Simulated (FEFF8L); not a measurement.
# AgBr: extended fine structure at the Ag K edge

AgBr (space group Fm3̄m, No. 225), with a = 5.740 Å. The EXAFS of the Ag atoms was computed with FEFF from the structure: scattering paths within 5.9 Å, amplitude factor 1. Left: the oscillations, weighted by k². Right: the size of their Fourier transform over k from 3 to 14.5 1/Å. Ticks at the foot mark the neighbours' distances.

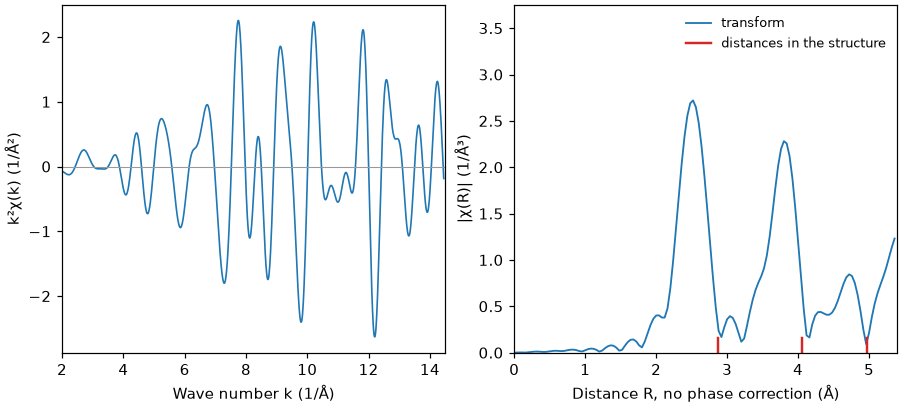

The transform's highest peak stands at 2.51 Å, 0.36 Å short of the nearest shell (six Br at 2.87 Å): without a phase correction peaks appear at too small a distance. Farther out follow 12 Ag at 4.06 Å and eight Br at 4.97 Å. Thermal motion is put in for 10 K by a Debye model, whose Debye temperature of 200 K is assumed. As all pairs share one Debye temperature, stiff bonds come out too soft and soft ones too stiff.

Measured cost of this study's runs, whether or not they are used above (FEFF8L, AgBr, core hole full), all on 1 thread of Arm Neoverse N1, shared host:

| run | wall time |
| --- | --- |
| EXAFS paths | 0.86 s |
| EXAFS from stored paths | 0.06 s |

Each time is that of one step. Some steps read the files of earlier runs, which need not all be listed here.
